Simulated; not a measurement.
# Preparing GaN (P6_3mc) as a host crystal

Aim: the runs on the perfect crystal GaN (P6_3mc) that a defect calculation needs first.

Calculated with an electronic-structure code; plane-wave PAW DFT, r2SCAN; relaxation of the host's cell and atoms; PAW set soft_1, in the first sound run; inputs show where later runs differ.

### 1. Set-up

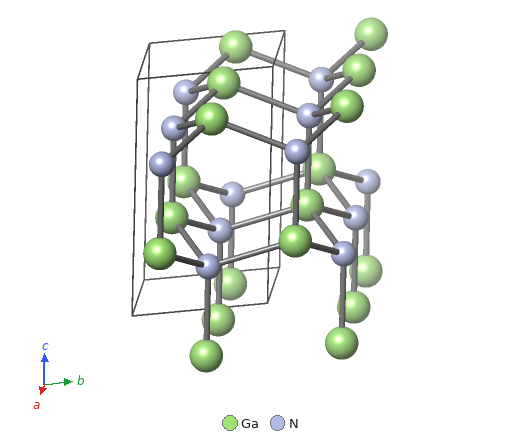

The cell as given, slightly off an axis (gallium green, nitrogen light blue). 3×2×1 cells are drawn. Some periodic images of atoms are drawn too.

### 2. Host cell relaxation

Cell and atoms are relaxed together, until forces and stress fall under their thresholds.

Contents of cell/input.yaml:

```yaml
crystal:
  lattice:
    - [3.1889304, 0.0, 0.0]
    - [-1.5944652, 2.7616947, 0.0]
    - [0.0, 0.0, 5.1923572]
  atoms:
    - { symbol: Ga, position: [0.66666667, 0.33333333, 0.49908371] }
    - { symbol: Ga, position: [0.33333333, 0.66666667, 0.99908371] }
    - { symbol: "N", position: [0.66666667, 0.33333333, 0.87591629] }
    - { symbol: "N", position: [0.33333333, 0.66666667, 0.37591629] }
basis:
  ecutwfc: 500
  xc_grid: 2
hamiltonian:
  xc: r2scan
  pseudopotentials: { kind: paw, paw: { folder: soft_1 } }
kpoints:
  mp_grid: { grid: [10, 10, 6] }
scf:
  occupations: { method: fixed }
  max_iter: 100
relax:
  f_tol: 0.005
  max_steps: 60
  cell: {}
output:
  forces: true
  stress: true
checkpoint:
  write: "../cell.run"
  compress: false
  write_wavefunctions: false
  write_every: 100000
```

Run with:

```sh
$ dft run input.yaml --threads 32 --pin off --max-ram 84787MiB --backend cuda --events-out ev --progress --plain --runs-dir out --max-vram 78GiB
```

Numbers of over 12 decimals in the logs are rounded to 6 here.

The log of the run:

```text
[... repeated set-up lines and file paths are left out, and long positions are rounded to six places ...]
Engine: dft, aarch64-unknown-linux-gnu
Pseudopotentials: kind: paw
Pseudopotential: Ga, paw, valence charge 13, recommended cutoff 500 eV (meta_gga), soft_1/Ga.paw
Pseudopotential: N, paw, valence charge 5, recommended cutoff 500 eV (meta_gga), soft_1/N.paw
Functional definition: r2SCAN
  parameter k0 = 0.174
  parameter k1 = 0.065
  parameter a1 = 4.9479
  exchange = r2scan_x(k0 = k0, k1 = k1, a1 = a1)
  correlation = r2scan_c
[...]
Crystal: 4 atoms, lattice volume = 45.728 Å³
Basis set: ecut = 500 eV, 1141 PW (Γ), exchange–correlation on 48×48×80 points (8 copies of the dense FFT grid, shifted against one another)
Bands: 22, of which v1, the nominal top of the filled ones, is band 18 counted from 1 (17 counted from 0)
Symmetry: 12 space group operations
Space group: P63mc (ITA 186), of the structure as read, at distance tolerance 3.6e-5 Å
k-points: 56 of 600 (time reversal used)
Non-local potential: Ga, projectors of the file, l = 0: 2, l = 1: 2, l = 2: 3, l = 3: 1
Non-local potential: N, projectors of the file, l = 0: 2, l = 1: 2, l = 2: 1
PAW form: soft (Blöchl's): semilocal exchange-correlation on the pseudo side does not see the compensation charge
PAW frozen core: Ga, regenerated for the run's functional (the file was generated under x = pbe(κ = 0.804, μ = 0.219515), c = pbe(β = 0.066725))
PAW frozen core: N, regenerated for the run's functional (the file was generated under x = pbe(κ = 0.804, μ = 0.219515), c = pbe(β = 0.066725))
PAW one-centre angular grid: Ga, 590 points (default); XC on 160 Gauss nodes
PAW one-centre angular grid: N, 302 points (default); XC on 160 Gauss nodes
Initial density: superposition of atomic densities (chi_scale 0.1, normalization cell, long waves kept (reshape's long-wave potential 0.00 eV rms))
Initial wavefunctions: pseudopotential atomic-orbital guess
[...]
Functional: x = r2scan, c = r2scan; τ floored in thin density (d = 2e-4 eV/Å³)
SCF iter   1: F=—  HF=-8353.733452 eV  |Δ(HF+E_count)|=         —  Δρ=1.16e-1  dr2=4.92e0  dr2_τ=5.70e-1  Hψ=4387
preconditioner: auto → Resta (q_TF=auto, 2.622 Å⁻¹)  ε∞=4.4  [insulator: Δε(μ)=2.869 eV  Ē_g=17.848 eV  n_scr=22 (ndim 8)  ℏωp=32.9 eV  f_vac=0.000  ε∞_Penn≈4.4]
SCF iter   2: F=—  HF=-8352.706502 eV  |Δ(HF+E_count)|=    1.03e0  Δρ=5.17e-2  dr2=6.81e-1  dr2_τ=7.33e-2  Hψ=2873
[...]
SCF iter   9: F=-8352.779862 eV  HF=-8352.779862 eV  |Δ(HF+E_count)|=   5.47e-8  Δρ=5.82e-6  dr2=1.24e-8  dr2_τ=2.01e-10  Hψ=4428
SCF 1 converged in 9 iterations: F = -8352.779862 eV  dr2 = 1.24e-8
  greatest PAW one-centre occupation: 0.994 electrons in one spin orbital (limit 2), on the Ga atom at site 1 (counted from 0), in its partial waves of l = 2
relax step   1: F+E_penalty+E_count = -8352.77986169 eV  Δ(F+E_penalty+E_count) = +0.000e0 eV  max|allowed force component| = 1.081e-3 eV/Å  Δτ_max = 0.0000 Å  P = -1.004 GPa  Ω = 45.728 Å³  (9 SCF iters, dr2 threshold 1.00e-7 eV, accepted)
[... the SCF cycles and remarks between the steps are left out from here to the last step ...]
relax step   2: F+E_penalty+E_count = -8352.78059366 eV  Δ(F+E_penalty+E_count) = -7.320e-4 eV  max|allowed force component| = 9.540e-4 eV/Å  Δτ_max = 0.0001 Å  P = -0.386 GPa  Ω = 45.582 Å³  energy of the carried Pulay correction = +9.690e-5 eV  (5 SCF iters, dr2 threshold 4.00e-7 eV, accepted)
relax step   3: F+E_penalty+E_count = -8352.78076222 eV  Δ(F+E_penalty+E_count) = -1.686e-4 eV  max|allowed force component| = 4.761e-4 eV/Å  Δτ_max = 0.0001 Å  P = +0.005 GPa  Ω = 45.491 Å³  energy of the carried Pulay correction = +1.573e-4 eV  (4 SCF iters, dr2 threshold 3.76e-7 eV, accepted)
[...]
iter 1 solved again at ethr=2.23e-8 eV; its pass at ethr=3.10e-3 eV (dr2=8.02e-6 eV) is discarded
SCF iter   1: F=—  HF=-8352.780473 eV  |Δ(HF+E_count)|=         —  Δρ=3.26e-5  dr2=3.09e-7  dr2_τ=5.56e-8  Hψ=8233
[...]
SCF iter   2: F=—  HF=-8352.780591 eV  |Δ(HF+E_count)|=   1.17e-4  Δρ=1.83e-5  dr2=1.13e-7  dr2_τ=5.87e-9  Hψ=2394
SCF iter   3: F=—  HF=-8352.780591 eV  |Δ(HF+E_count)|=   5.15e-8  Δρ=9.39e-6  dr2=2.29e-8  dr2_τ=7.03e-10  Hψ=1789
SCF iter   4: F=—  HF=-8352.780591 eV  |Δ(HF+E_count)|=   8.39e-9  Δρ=1.28e-6  dr2=5.29e-10  dr2_τ=7.98e-11  Hψ=2218
SCF iter   5: F=-8352.780591 eV  HF=-8352.780591 eV  |Δ(HF+E_count)|=  2.71e-10  Δρ=3.15e-7  dr2=3.97e-11  dr2_τ=3.53e-12  Hψ=6115
SCF 4 converged in 5 iterations: F = -8352.780591 eV  dr2 = 3.97e-11
relax step   4: F+E_penalty+E_count = -8352.78059064 eV  Δ(F+E_penalty+E_count) = +1.716e-4 eV  max|allowed force component| = 5.026e-4 eV/Å  Δτ_max = 0.0000 Å  P = +0.004 GPa  Ω = 45.491 Å³  stress off target by 4.57e-3 GPa  SCF on the basis re-selected at this cell (its energy is not comparable with the rows above)  (5 SCF iters)
basis re-selected at this cell: Δ(F+E_penalty+E_count) = +1.716e-4 eV, ΔP = -0.001 GPa vs the last step (what re-selecting the basis moved, of the pressure what is left beyond the Pulay correction that the steps carried, after the strain that the cell walked [...]
SCF converged after 5 iterations
Free energy (F): -8352.780591 eV
Harris-Foulkes:  -8352.780591 eV  (|F-HF|=5.46e-12)
Internal energy: -8352.780591 eV  (E = F + TS)
E sigma→0 (E₀):  -8352.780591 eV
Fermi energy:    9.470439 eV
--- Per-component energies (eV) ---
  E_band       = -29.933864
  E_kinetic    = 481.168783
  E_local      = -2831.924578  (includes V_loc(G=0)·N_el)
  E_nonlocal   = -105.946459
  E_hartree    = 1798.202297
  E_xc         = -231.725242
  E_vxc        = -280.053635  (∫ρ·V_xc dr)
  E_paw        = -4283.182559  (= ΣΔE_a)
  E_vpaw       = -904.838753  (= ΣTr[D̂ρ^β])
  E_aug_tail   = 0.000047  (compensation charges beyond the density's cutoff)
  E_vtau       = 15.256407  (kinetic-family band-sum trace: ∫τ·v_τ [+ j·A + Jᵃ·Aᵃ] dr)
  E_ewald      = -3178.007619
  E_core_change = -1.365260  (= ΣΔE_core)
  E_smearing   = -0.000000  (= −TS)
  E_closure    = -0.000000  (closes the sum)
  Σ components = -8352.780591   (vs F -8352.780591, Δ=0.00e0)
--- Forces (eV/Å), atoms counted from 1 ---
  atom   1  Ga    -0.00000000    -0.00000000     0.00068659
  atom   2  Ga    -0.00000000     0.00000000     0.00068659
  atom   3  N      0.00000000     0.00000000    -0.00031868
  atom   4  N      0.00000000    -0.00000000    -0.00031868
  max |Σ_I F_I| component: 7.36e-4 eV/Å
--- Stress (GPa, compression-positive) ---
        0.004568       0.000000       0.000000
       -0.000000       0.004568       0.000000
        0.000000       0.000000       0.001914
  P = ⅓ Tr σ = 0.0037 GPa (0.037 kbar)
--- Band table (eV; the first three rows and the last of 56) ---
  k-point 0: bands = ["-7.3415", "-6.3578", "-4.4062", "-4.3910", "-4.3910", "-4.3238", "-4.3238", "-4.1119", "-4.1119", "-4.0142", [... rest cut ...]
  k-point 1: bands = ["-7.2607", "-6.3985", "-4.3889", "-4.3889", "-4.3821", "-4.3306", "-4.3306", "-4.1031", "-4.1031", "-4.0186", [... rest cut ...]
--- Relaxed structure (3 steps of the walk, 3 accepted, 1 SCFs on fresh bases) ---
  F+E_penalty+E_count = -8352.78059064 eV   max|allowed force component| = 5.026e-4 eV/Å   (the final SCF, on the basis selected at the relaxed cell)
  cell:  # Å, volume = 45.4914 Å³
    - [3.183273, 0.0, 0]
    - [-1.591636, 2.756795, -1.7456915312936015e-19]
    - [0, -3.282134672698873e-19, 5.183832]
  atoms:
    - { symbol: Ga, position: [0.666667, 0.333333, 0.499106] }
    - { symbol: Ga, position: [0.333333, 0.666667, 0.999106] }
    - { symbol: N, position: [0.666667, 0.333333, 0.875894] }
    - { symbol: N, position: [0.333333, 0.666667, 0.375894] }
```

The job ended after 3.4 s (1 × NVIDIA GB200 with 32 threads of Arm Neoverse V2, shared host; peak memory 0.95 GiB).

The steps of the relaxation:

| step | energy less that of the first step (eV) | largest force component (eV/Å) | pressure (GPa) | volume (Å³) |
| --- | --- | --- | --- | --- |
| 1 | 0.0000 | 0.0011 | -1.00 | 45.73 |
| 2 | -0.0007 | 0.0010 | -0.39 | 45.58 |
| 3 | -0.0009 | 0.0005 | 0.00 | 45.49 |
| 4* | -0.0007 | 0.0005 | 0.00 | 45.49 |

Relaxation steps marked * repeat the geometry before them on a plane-wave basis chosen anew for their cell, so energy and pressure can jump there.

The run keeps the 12 symmetry operations that it works with, so distortions that break them were not tested.

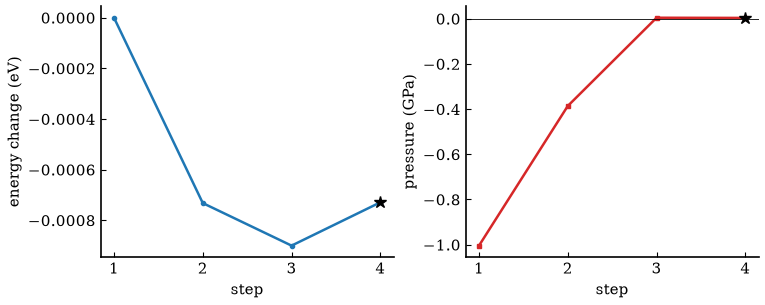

Energy and pressure along the relaxation. Stars mark steps on a basis chosen anew.

```
conventional cell, symmetrised  before  after  change
                         a (Å)   3.189  3.183  -0.2 %
                         b (Å)   3.189  3.183  -0.2 %
                         c (Å)   5.192  5.184  -0.2 %
              volume (Å³/atom)   11.43  11.37  -0.5 %
```

The relaxed structure:

```xyz
4
Lattice="3.1833 0.0000 0.0000 -1.5916 2.7568 0.0000 0.0000 0.0000 5.1838" Properties=species:S:1:pos:R:3 pbc="T T T"
Ga    1.5917    0.9189    2.5873
Ga    0.0000    1.8379    5.1792
N     1.5917    0.9189    4.5405
N     0.0000    1.8379    1.9486
```

Numbers from this step:

```yaml
pressure: 0.003683 GPa
```

The cell shrank by 0.5 % in volume.

### 3. Dielectric tensors of the host

The response to a uniform electric field gives the electronic dielectric tensor.

This step: plane-wave PAW DFPT, PBEsol; dielectric tensors, Born charges and zone-centre modes of the host; PAW set soft_1.

Contents of eps/input.yaml:

```yaml
crystal:
  lattice:
    - [3.1832726057, 0.0, 0.0]
    - [-1.5916363029, 2.7567949437, 0.0]
    - [0.0, 0.0, 5.1838317307]
  atoms:
    - { symbol: Ga, position: [0.6666666667, 0.3333333333, 0.4991062363] }
    - { symbol: Ga, position: [0.3333333333, 0.6666666667, 0.9991062363] }
    - { symbol: "N", position: [0.6666666667, 0.3333333333, 0.8758937637] }
    - { symbol: "N", position: [0.3333333333, 0.6666666667, 0.3758937637] }
basis:
  ecutwfc: 420
hamiltonian:
  xc: pbesol
  pseudopotentials: { kind: paw, paw: { folder: soft_1 }, xc_functional: pbe }
kpoints:
  mp_grid: { grid: [9, 9, 5] }
scf:
  occupations: { method: fixed }
  max_iter: 100
phonons:
  method: dfpt
  dielectric: true
  rigid_motions: translations
```

The log of the run:

```text
[...]
Crystal: 4 atoms, lattice volume = 45.491 Å³
Basis set: ecut = 420 eV, 893 PW (Γ), exchange–correlation on 48×48×72 points (8 copies of the dense FFT grid, shifted against one another)
Bands: 22, of which v1, the nominal top of the filled ones, is band 18 counted from 1 (17 counted from 0)
Symmetry: 12 space group operations
k-points: 115 of 405 (irreducible under 2 space group operations, time reversal used)
[...]
SCF iter   1: F=—  HF=-8246.860112 eV  |Δ(HF+E_count)|=         —  Δρ=1.04e-1  dr2=4.20e0  Hψ=9075
[...]
SCF iter   2: F=—  HF=-8245.823215 eV  |Δ(HF+E_count)|=    1.04e0  Δρ=4.56e-2  dr2=5.02e-1  Hψ=4926
[...]
SCF iter  10: F=-8245.700331 eV  HF=-8245.700331 eV  |Δ(HF+E_count)|=  7.33e-10  Δρ=3.50e-7  dr2=4.06e-11  Hψ=15768
SCF 1 converged in 10 iterations: F = -8245.700331 eV  dr2 = 4.06e-11
[...]
the response reads at least the filled bands of the reference SCF and the lowest empty band at each k-point, and that SCF's band table does not vouch for those bands. The notice of the band table in this run's record says why
[...]
NSCF: frozen V_eff on 1 k-points
[...]
NSCF: frozen V_eff on 36 k-points, pencils in batches of 32, up to order 88
[...]
DFPT response loops at q = (0, 0, 0) (fractional): preconditioner auto → Resta (q_TF=auto, 2.624 Å⁻¹)  ε∞=5.7 (no band partly filled); β = 1.00, the filter's whole step (`scf.mixing.beta` (0.50) is not read by the response loops at its default; [...]
[...]
DFPT response loops at Γ: preconditioner auto → Resta (q_TF=auto, 2.624 Å⁻¹)  ε∞=5.7 (no band partly filled); β = 1.00, the filter's whole step (`scf.mixing.beta` (0.50) is not read by the response loops at its default; [...]
── the response to a field inside a basis, on 12×12×8 k-points: an SCF that follows is theirs, and a resumed run solves both again ──
[...]
Bands: 19, of which v1, the nominal top of the filled ones, is band 18 counted from 1 (17 counted from 0)
k-points: 168 of 1152 (irreducible under 4 space group operations, time reversal used)
[...]
Eigensolver: Dense (168 Hₖ)
SCF iter   1: F=—  HF=-8245.697695 eV  |Δ(HF+E_count)|=         —  Δρ=3.48e-4  dr2=1.64e-5
[...]
SCF iter   4: F=-8245.697694 eV  HF=-8245.697694 eV  |Δ(HF+E_count)|=   1.84e-6  Δρ=1.07e-5  dr2=2.57e-8
SCF 1 converged in 4 iterations: F = -8245.697694 eV  dr2 = 2.57e-8
[...]
WARN: field response: ε∞ stands inside a basis, on 12×12×8 points; [...]
SCF converged after 10 iterations
Free energy (F): -8245.700331 eV
[...]
Internal energy: -8245.700331 eV  (E = F + TS)
E sigma→0 (E₀):  -8245.700331 eV
Fermi energy:    9.608008 eV
[...]
--- Band table (eV; the first three rows and the last of 115) ---
[...]
--- Phonons (Γ-DFPT): 4 representative perturbations + reference (Σ response iterations 22) ---
  k mesh reduced under 2 symmetry operations, with k and −k counted as one. Each operation leaves every solved perturbation unchanged. A smaller set is not considered because the run solves the response to a homogeneous field
  ASR residual: 2.026e-4 → 0.000e0 eV/Å²; symmetrization residual: 2.001e-9 eV/Å²
  ASR residual per site (eV/Å²): 1.69e-4 1.69e-4 2.03e-4 2.03e-4
  Γ frequencies (cm⁻¹): 0.00 0.00 0.00 136.49 136.49 326.87 520.93 544.14 544.14 552.78 552.78 677.09
  ε∞ (high-frequency dielectric tensor):
        5.833686    -0.000000    -0.000000
       -0.000000     5.833686     0.000000
       -0.000000     0.000000     6.016055
  ε⁰ (static dielectric tensor: ions relaxed, cell fixed):
       10.099291    -0.000000    -0.000000
       -0.000000    10.099291     0.000000
       -0.000000     0.000000    11.187370
  ε⁰ − ε∞ (ionic part):
        4.265605    -0.000000     0.000000
       -0.000000     4.265605     0.000000
        0.000000     0.000000     5.171315
  softest optical mode at Γ: 136.49 cm⁻¹; the repairs (sum rule, projections) moved no ω² at Γ by more than (1.98 cm⁻¹)²
  Born effective charges Z* (e; rows j = field, columns β = displacement):
    site 0:
         2.60952   -0.00000   -0.00000
        -0.00000    2.60952    0.00000
        -0.00000    0.00000    2.75066
    site 1:
         2.60952   -0.00000   -0.00000
        -0.00000    2.60952    0.00000
        -0.00000    0.00000    2.75066
    site 2:
        -2.60952    0.00000    0.00000
         0.00000   -2.60952   -0.00000
         0.00000   -0.00000   -2.75066
    site 3:
        -2.60952    0.00000    0.00000
         0.00000   -2.60952   -0.00000
         0.00000   -0.00000   -2.75066
  Z* charge neutrality: 2.574e-3 e pre-enforcement
  solved inside a basis spanned on kpoints, on 12×12×8 k-points, its susceptibility summed on 18×18×10: ε∞ is read to err by 1.7e-2, Z* by 1.5e-2 e (field_mesh: kpoints solves on kpoints); Z* is corrected for what the basis lacks
  optical modes at Γ without the LO–TO term, one row a degenerate level:
      ω (cm⁻¹)  modes    IR ((D/Å)²/amu)
        136.49      2             0.0000
        326.87      1             0.0000
        520.93      1            29.9312
        544.14      2            53.8771
        552.78      2             0.0000
        677.09      1             0.0000
  optical modes at Γ + LO–TO along q̂ = [1.0000, 0.0000, 0.0000]:
      ω (cm⁻¹)  modes    IR ((D/Å)²/amu)
        136.49      2             0.0000
        326.87      1             0.0000
        520.93      1            29.9312
        544.14      1            26.9385
        552.78      2             0.0000
        677.09      1             0.0000
        715.96      1            26.9385
  optical modes at Γ + LO–TO along q̂ = [0.0000, 1.0000, 0.0000]:
      ω (cm⁻¹)  modes    IR ((D/Å)²/amu)
        136.49      2             0.0000
        326.87      1             0.0000
        520.93      1            29.9312
        544.14      1            26.9385
        552.78      2             0.0000
        677.09      1             0.0000
        715.96      1            26.9385
  optical modes at Γ + LO–TO along q̂ = [0.0000, 0.0000, 1.0000]:
      ω (cm⁻¹)  modes    IR ((D/Å)²/amu)
        136.49      2             0.0000
        326.87      1             0.0000
        544.14      2            53.8771
        552.78      2             0.0000
        677.09      1             0.0000
        710.37      1            29.9312
```

The job ended after 13 s (1 × NVIDIA GB200 with 32 threads; peak memory 2 GiB).

Reading the cycles: dr2 is the Hartree energy of the density residual (eV), the measure of convergence; HF is the Harris–Foulkes estimate of the energy, which meets the free energy F at convergence.

Electronic dielectric tensor:

```
5.83 0.00 0.00
0.00 5.83 0.00
0.00 0.00 6.02
```

Static dielectric tensor:

```
10.10  0.00  0.00
 0.00 10.10  0.00
 0.00  0.00 11.19
```

The principal values of the electronic dielectric tensor are 5.83, 5.83 and 6.02. The principal values of the static dielectric tensor are 10.10, 10.10 and 11.19.

(Continued in part 2 of 3.)

[Logs are printed without paths, hosts, clocks, repeated set-up lines and the standing remarks that a program may print on its own settings, such as how far it seeks lower states.]

[Hosts, paths, dates, database ids (printed as entryN), source tags and the programs' standing remarks are cut or masked in the printed files.]

[Runs of the host that timed out are not shown.]

[For some hosts the program warned that the k-mesh of the response run may be too coarse for force constants and the static dielectric constant; such warnings are not always shown.]
